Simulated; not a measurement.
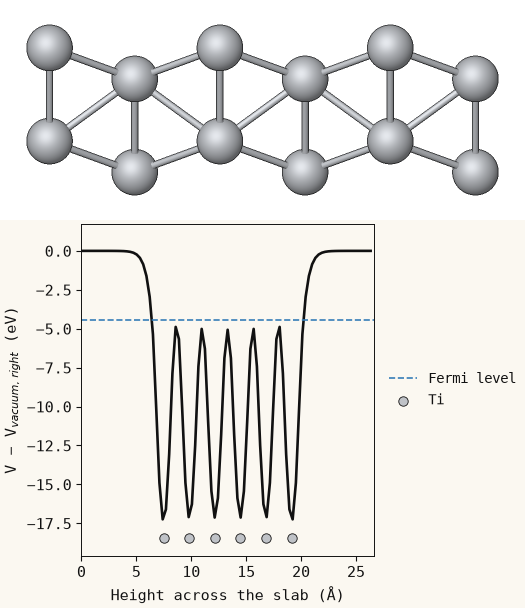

Plane-averaged electrostatic potential energy of an electron across the slab; circles at the bottom mark the heights of the atoms. The structure is drawn too.

System: a (001) slab cut from Ti (P6_3/mmc), 6 atoms in the cell.

DFT PBE, scalar-relativistic, plane waves, PAW, no spin polarisation, 12×12×1 k mesh, Gaussian smearing of 0.1 eV.

What is the work function?

Answer. The work function is 4.46 eV, the same on both faces. The two vacuum levels agree, so the slab has no net dipole along its normal.

How thick are slab and vacuum?

Answer. The outermost atoms are 11.6 Å apart, which leaves 15.0 Å of vacuum in a cell 26.6 Å high.

The atoms aren't at rest in this cell (largest force 0.6 eV/Å), so the relaxed material can differ.

Timing: the PBE single point behind this (6 atoms in its input) took 16 s of wall time on one thread of Arm Neoverse V1, with a peak memory of 0.41 GiB. The host was shared, so the time is rough. The program was a development build.
